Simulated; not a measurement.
# C4H13InN2S: one molecule under many settings

Aim: run C4H13InN2S under a spread of inputs, and see what each costs and gives.

Method: the settings change from run to run; program: unnamed code, Gaussian basis.

1 further run of the same task is left out (for a known fault of the program).

## 1. The relaxed structure

The geometry comes from an earlier relaxation with PBE0-D4 in a triple-zeta def2 set; it is a stationary point, not always the lowest conformer. In takes a core potential in def2 sets; no spin-orbit term is included.

SMILES `C[N](C)[In]([SH])[N](C)C`, 21 atoms, charge 0, spin multiplicity 1.

Atoms are counted from 1 here; the program's logs count them from 0.

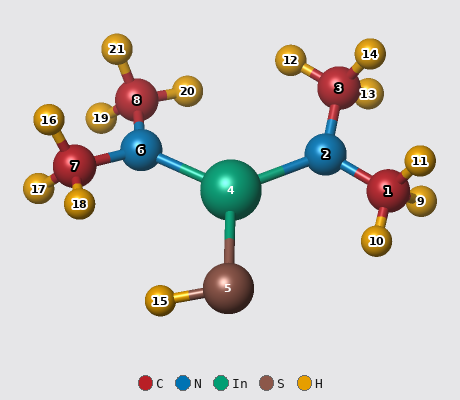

The structure; carbon red, nitrogen blue, indium teal, sulfur brown, hydrogen amber; atoms are numbered from 1 in the order of the file.

As a file:

```xyz
21

C     1.1124   -1.1153   -2.7116
N     0.9262   -0.8625   -1.3077
C     1.8530   -1.5871   -0.4819
In   -0.6183    0.2237   -0.6273
S    -2.2618    0.8559   -2.2373
N    -0.7938    0.8408    1.2761
C    -2.0176    1.3735    1.8089
C     0.2470    0.7378    2.2625
H     2.1211   -0.8227   -3.0426
H     0.3967   -0.5518   -3.3153
H     0.9892   -2.1817   -2.9594
H     1.6647   -1.4146    0.5797
H     2.8950   -1.2937   -0.6857
H     1.7881   -2.6741   -0.6512
H    -2.8351    1.7529   -1.4181
H    -2.4174    0.7505    2.6251
H    -1.8763    2.3866    2.2175
H    -2.7928    1.4338    1.0409
H     0.4502    1.7135    2.7315
H     1.1845    0.3940    1.8206
H    -0.0148    0.0405    3.0750
```

## 2. B2GP-PLYP/def2-SVP

Options: multiplicity 3, atoms shaken by 0.15 Å, a point charge of -1.00 e beside it, the search for lower states set to full.

in.yaml reads:

```yaml
crystal:
  periodic: [false, false, false]
  atoms:
    - {symbol: C, position_ang: [1.180941, -0.982511, -2.479480]}
    - {symbol: N, position_ang: [1.057533, -0.657417, -1.469494]}
    - {symbol: C, position_ang: [1.848941, -1.925203, -0.440291]}
    - {symbol: In, position_ang: [-0.614085, 0.109303, -0.573995]}
    - {symbol: S, position_ang: [-2.388639, 0.938202, -2.196059]}
    - {symbol: N, position_ang: [-0.671604, 0.647897, 1.271836]}
    - {symbol: C, position_ang: [-2.009610, 1.507546, 1.670547]}
    - {symbol: C, position_ang: [0.672071, 0.804430, 2.225679]}
    - {symbol: H, position_ang: [1.888736, -0.897628, -3.053879]}
    - {symbol: H, position_ang: [0.327818, -0.453954, -3.247548]}
    - {symbol: H, position_ang: [1.075050, -2.385133, -3.106231]}
    - {symbol: H, position_ang: [1.489616, -1.585706, 0.591857]}
    - {symbol: H, position_ang: [2.631479, -1.641224, -0.311498]}
    - {symbol: H, position_ang: [1.997743, -2.788337, -0.678089]}
    - {symbol: H, position_ang: [-2.962105, 1.719914, -1.471236]}
    - {symbol: H, position_ang: [-2.325720, 0.697960, 2.897384]}
    - {symbol: H, position_ang: [-2.021255, 2.521285, 2.126417]}
    - {symbol: H, position_ang: [-2.814918, 1.219789, 0.953848]}
    - {symbol: H, position_ang: [0.387371, 1.425632, 2.908474]}
    - {symbol: H, position_ang: [0.739816, 0.525047, 1.382083]}
    - {symbol: H, position_ang: [0.050243, -0.034627, 3.044945]}
basis:
  gaussian: {orbitals: def2-SVP, point_charges: [{charge: -1.00, position_ang: [6.201, -0.869, -0.847]}]}
magnetization: {spin_polarized: true, initial_magnetization: 2}
hamiltonian: {xc: {name: B2GP-PLYP}}
scf: {lower_state_search: full}
```

On the command line:

```sh
$ dft run in.yaml --threads 4 --pin off --events-out ev --progress --plain --max-ram 66560MiB --backend cpu
```

Log (excerpt; [...] marks lines left out):

```text
Functional definition: B2GP-PLYP
  name "B2GP-PLYP"
  cite "Karton, Tarnopolsky, Lamère, Schatz & Martin, J. Phys. Chem. A 112, 12868 (2008) doi:10.1021/jp801805p"
  cite "Becke, Phys. Rev. A 38, 3098 (1988) doi:10.1103/PhysRevA.38.3098"
  cite "Lee, Yang & Parr, Phys. Rev. B 37, 785 (1988) doi:10.1103/PhysRevB.37.785"
[...]
2042 factors; integrals over basis functions are off by at most 1.2e-3 eV
[...]
mean field -23279.38107280 eV, -855.5014750943 hartree, gradient 1.0e-5 eV, S^2 2.084522; 9 other end points of the search recorded, 0 dependent functions left out
15 core orbitals not correlated: weight in the atoms' cores, before any rotation towards them, 1.000 or more for the frozen orbitals, at most 0.000 for the correlated occupied ones
reference -23279.38123957 eV, -855.5014812229 hartree; 30, 28 occupied and 148, 150 virtual orbitals, 2042 factors
second order -37.01770811 eV of doubles, -0.00000000 eV of singles
Total energy: -23292.70761449 eV, -855.9912164683 hartree
```

It took 2.4 min on 4 threads, shared host.

⟨S²⟩ 2.085.

## 3. CAM-B3LYP/def2-mTZVPP

This run has atoms shaken by 0.15 Å, D3(BJ) dispersion, high accuracy.

in.yaml reads:

```yaml
crystal:
  periodic: [false, false, false]
  atoms:
    - {symbol: C, position_ang: [0.907095, -0.949354, -2.449360]}
    - {symbol: N, position_ang: [1.022040, -0.813390, -1.546309]}
    - {symbol: C, position_ang: [1.903297, -1.495157, -0.563710]}
    - {symbol: In, position_ang: [-0.505773, 0.107842, -0.558583]}
    - {symbol: S, position_ang: [-2.133197, 0.955548, -1.832071]}
    - {symbol: N, position_ang: [-0.594075, 1.090633, 1.428473]}
    - {symbol: C, position_ang: [-1.844030, 1.739636, 1.979068]}
    - {symbol: C, position_ang: [0.447970, 0.633959, 2.332523]}
    - {symbol: H, position_ang: [2.197339, -0.715820, -3.208598]}
    - {symbol: H, position_ang: [0.540536, -0.368023, -3.198008]}
    - {symbol: H, position_ang: [0.904930, -2.206684, -3.018117]}
    - {symbol: H, position_ang: [1.549490, -1.517272, 0.763913]}
    - {symbol: H, position_ang: [2.838409, -1.264613, -0.699551]}
    - {symbol: H, position_ang: [1.758992, -2.828429, -0.606529]}
    - {symbol: H, position_ang: [-2.665101, 1.833453, -1.381852]}
    - {symbol: H, position_ang: [-2.610875, 0.704434, 2.464670]}
    - {symbol: H, position_ang: [-1.877611, 2.581599, 2.028592]}
    - {symbol: H, position_ang: [-2.689049, 1.401138, 1.302302]}
    - {symbol: H, position_ang: [0.407402, 1.731246, 2.721888]}
    - {symbol: H, position_ang: [1.119920, 0.337470, 1.720127]}
    - {symbol: H, position_ang: [0.025700, 0.111152, 3.148850]}
basis:
  gaussian: {orbitals: def2-mTZVPP}
hamiltonian: {xc: {name: CAM-B3LYP}, dispersion: d3bj}
accuracy: high
```

Same command.

Log (excerpt; [...] marks lines left out):

```text
Functional definition: CAM-B3LYP
  name "CAM-B3LYP"
  cite "Yanai, Tew & Handy, Chem. Phys. Lett. 393, 51 (2004) doi:10.1016/j.cplett.2004.06.011"
  cite "Iikura, Tsuneda, Yanai & Hirao, J. Chem. Phys. 115, 3540 (2001) doi:10.1063/1.1383587"
  cite "Becke, Phys. Rev. A 38, 3098 (1988) doi:10.1103/PhysRevA.38.3098"
  cite "Lee, Yang & Parr, Phys. Rev. B 37, 785 (1988) doi:10.1103/PhysRevB.37.785"
  cite "Vosko, Wilk & Nusair, Can. J. Phys. 58, 1200 (1980) doi:10.1139/p80-159"
[...]
  # Exact exchange under (alpha + beta erf(omega r))/r, Becke's under what is left of 1/r.
[...]
5673 factors; integrals over basis functions are off by at most 1.7e-7 eV
920 factors; integrals over basis functions are off by at most 2.4e-9 eV
[...]
mean field -23324.03445046 eV, -857.1424564561 hartree, gradient 3.9e-8 eV, S^2 0.000000; 0 other end points of the search recorded, 0 dependent functions left out
reference -23324.03448042 eV, -857.1424575571 hartree; 44, 44 occupied and 208, 208 virtual orbitals, 5673 factors
Total energy: -23324.53626499 eV, -857.1608977998 hartree
```

Wall time 57 s (4 threads, shared host); peak memory 2.9 GiB.

## 4. revPBE0/def2-mTZVPP

This run has atoms shaken by 0.03 Å, high accuracy.

in.yaml reads:

```yaml
crystal:
  periodic: [false, false, false]
  atoms:
    - {symbol: C, position_ang: [1.128267, -1.108961, -2.743292]}
    - {symbol: N, position_ang: [0.941844, -0.825046, -1.291628]}
    - {symbol: C, position_ang: [1.840098, -1.621474, -0.426319]}
    - {symbol: In, position_ang: [-0.605705, 0.233394, -0.653902]}
    - {symbol: S, position_ang: [-2.285042, 0.873036, -2.207361]}
    - {symbol: N, position_ang: [-0.816251, 0.816296, 1.217899]}
    - {symbol: C, position_ang: [-2.033946, 1.435281, 1.857168]}
    - {symbol: C, position_ang: [0.243561, 0.757051, 2.280869]}
    - {symbol: H, position_ang: [2.114024, -0.801979, -3.022812]}
    - {symbol: H, position_ang: [0.419458, -0.582330, -3.283000]}
    - {symbol: H, position_ang: [1.045215, -2.118039, -2.963644]}
    - {symbol: H, position_ang: [1.695853, -1.445667, 0.549867]}
    - {symbol: H, position_ang: [2.921968, -1.287237, -0.658427]}
    - {symbol: H, position_ang: [1.809078, -2.673033, -0.647531]}
    - {symbol: H, position_ang: [-2.777032, 1.740048, -1.444722]}
    - {symbol: H, position_ang: [-2.426276, 0.816800, 2.604175]}
    - {symbol: H, position_ang: [-1.883324, 2.391100, 2.217709]}
    - {symbol: H, position_ang: [-2.757234, 1.450319, 1.078992]}
    - {symbol: H, position_ang: [0.460741, 1.716084, 2.688920]}
    - {symbol: H, position_ang: [1.179040, 0.352305, 1.801826]}
    - {symbol: H, position_ang: [0.037747, 0.026044, 3.053916]}
basis:
  gaussian: {orbitals: def2-mTZVPP}
hamiltonian: {xc: {name: revPBE0}}
accuracy: high
output: {forces: true}
```

Launched as before.

Log (excerpt; [...] marks lines left out):

```text
Functional definition: revPBE0
  name "revPBE0"
  cite "Zhang & Yang, Phys. Rev. Lett. 80, 890 (1998) doi:10.1103/PhysRevLett.80.890"
  cite "Adamo & Barone, J. Chem. Phys. 110, 6158 (1999) doi:10.1063/1.478522"
  cite "Perdew, Burke & Ernzerhof, Phys. Rev. Lett. 77, 3865 (1996) doi:10.1103/PhysRevLett.77.3865"
[...]
5675 factors; integrals over basis functions are off by at most 6.9e-8 eV
[...]
mean field -23347.24953811 eV, -857.9955951914 hartree, gradient 6.8e-8 eV, S^2 0.000000; 0 other end points of the search recorded, 0 dependent functions left out
[...]
reference -23347.24954410 eV, -857.9955954116 hartree; 44, 44 occupied and 208, 208 virtual orbitals, 5675 factors
Total energy: -23347.24954410 eV, -857.9955954116 hartree
Atom 0 at     1.128267    -1.108961    -2.743292 Å, force     0.916179     1.069915     3.082555 eV/Å
[...]
Atom 11 at     1.695853    -1.445667     0.549867 Å, force    -0.786832     0.569452     3.709036 eV/Å
Atom 12 at     2.921968    -1.287237    -0.658427 Å, force    -1.186977    -0.537476     0.383561 eV/Å
Atom 13 at     1.809078    -2.673033    -0.647531 Å, force    -0.243719    -0.780837    -0.055182 eV/Å
Atom 14 at    -2.777032     1.740048    -1.444722 Å, force    -1.245103     2.146810     1.850773 eV/Å
Atom 15 at    -2.426276     0.816800     2.604175 Å, force    -0.514898    -1.098177     1.515382 eV/Å
Atom 16 at    -1.883324     2.391100     2.217709 Å, force     0.591612     2.261063     0.804959 eV/Å
Atom 17 at    -2.757234     1.450319     1.078992 Å, force    -1.092249     0.374348    -0.621407 eV/Å
Atom 18 at     0.460741     1.716084     2.688920 Å, force     0.129814     0.954842     0.482350 eV/Å
Atom 19 at     1.179040     0.352305     1.801826 Å, force    -0.556574     0.618303     0.461070 eV/Å
Atom 20 at     0.037747     0.026044     3.053916 Å, force    -0.492239    -0.065170     0.510683 eV/Å
Dipole moment:     0.217618    -0.057023     0.361607 e Å
```

It took 62 s on 4 threads, shared host; peak memory 2.4 GiB.

Largest force 5.380 eV/Å, dipole 2.05 D.

## 5. PBEsol/def2-mTZVPP

Set apart from the defaults: multiplicity 3, relativity set to none.

in.yaml reads:

```yaml
crystal:
  periodic: [false, false, false]
  atoms:
    - {symbol: C, position_ang: [1.112352, -1.115310, -2.711564]}
    - {symbol: N, position_ang: [0.926212, -0.862481, -1.307680]}
    - {symbol: C, position_ang: [1.852950, -1.587133, -0.481883]}
    - {symbol: In, position_ang: [-0.618292, 0.223713, -0.627289]}
    - {symbol: S, position_ang: [-2.261828, 0.855857, -2.237252]}
    - {symbol: N, position_ang: [-0.793843, 0.840828, 1.276150]}
    - {symbol: C, position_ang: [-2.017644, 1.373474, 1.808945]}
    - {symbol: C, position_ang: [0.246975, 0.737775, 2.262530]}
    - {symbol: H, position_ang: [2.121119, -0.822704, -3.042640]}
    - {symbol: H, position_ang: [0.396713, -0.551807, -3.315254]}
    - {symbol: H, position_ang: [0.989176, -2.181745, -2.959356]}
    - {symbol: H, position_ang: [1.664668, -1.414575, 0.579717]}
    - {symbol: H, position_ang: [2.895021, -1.293696, -0.685748]}
    - {symbol: H, position_ang: [1.788110, -2.674079, -0.651158]}
    - {symbol: H, position_ang: [-2.835088, 1.752936, -1.418109]}
    - {symbol: H, position_ang: [-2.417363, 0.750483, 2.625099]}
    - {symbol: H, position_ang: [-1.876339, 2.386636, 2.217519]}
    - {symbol: H, position_ang: [-2.792774, 1.433802, 1.040853]}
    - {symbol: H, position_ang: [0.450247, 1.713478, 2.731536]}
    - {symbol: H, position_ang: [1.184455, 0.394004, 1.820570]}
    - {symbol: H, position_ang: [-0.014834, 0.040544, 3.075005]}
basis:
  gaussian: {orbitals: def2-mTZVPP}
magnetization: {spin_polarized: true, initial_magnetization: 2}
hamiltonian: {xc: {name: PBEsol}, pseudopotentials: {relativity: none}}
output: {forces: true}
```

The command is unchanged.

Log (excerpt; [...] marks lines left out):

```text
Functional definition: PBEsol
  name "PBEsol"
  cite "Perdew et al., Phys. Rev. Lett. 100, 136406 (2008) doi:10.1103/PhysRevLett.100.136406"
  cite "Perdew, Burke & Ernzerhof, Phys. Rev. Lett. 77, 3865 (1996) doi:10.1103/PhysRevLett.77.3865"
  parent pbesol
[...]
2410 factors; their error is unknown
[...]
mean field -23281.22650818 eV, -855.5692935933 hartree, gradient 2.9e-5 eV, S^2 2.005325; 8 other end points of the search recorded, 0 dependent functions left out
[...]
reference -23281.22657145 eV, -855.5692959188 hartree; 45, 43 occupied and 207, 209 virtual orbitals, 2410 factors
Total energy: -23281.22657145 eV, -855.5692959188 hartree
Atom 0 at     1.112352    -1.115310    -2.711564 Å, force     0.008760     0.020525     0.144214 eV/Å
Atom 1 at     0.926212    -0.862481    -1.307680 Å, force     2.365359    -1.621723    -1.092619 eV/Å
[...]
Atom 11 at     1.664668    -1.414575     0.579717 Å, force    -0.208777     0.166688     0.412715 eV/Å
Atom 12 at     2.895021    -1.293696    -0.685748 Å, force     0.286237     0.063722    -0.138474 eV/Å
Atom 13 at     1.788110    -2.674079    -0.651158 Å, force    -0.005742    -0.283391    -0.111961 eV/Å
Atom 14 at    -2.835088     1.752936    -1.418109 Å, force    -0.170849     0.287619     0.265490 eV/Å
Atom 15 at    -2.417363     0.750483     2.625099 Å, force    -0.020709    -0.173565     0.261649 eV/Å
Atom 16 at    -1.876339     2.386636     2.217519 Å, force     0.072365     0.260460     0.171423 eV/Å
Atom 17 at    -2.792774     1.433802     1.040853 Å, force    -0.212007    -0.053220    -0.408236 eV/Å
Atom 18 at     0.450247     1.713478     2.731536 Å, force     0.017173     0.261535     0.179644 eV/Å
Atom 19 at     1.184455     0.394004     1.820570 Å, force     0.323687    -0.185605    -0.328513 eV/Å
Atom 20 at    -0.014834     0.040544     3.075005 Å, force    -0.165562    -0.153895     0.215091 eV/Å
Dipole moment:     0.689416    -0.197004     0.737979 e Å
```

Run time: 70 s. Hardware: 4 threads, shared host.

Largest force 3.138 eV/Å, dipole 4.94 D, ⟨S²⟩ 2.005.

(Part 1 of 2 ends here.)
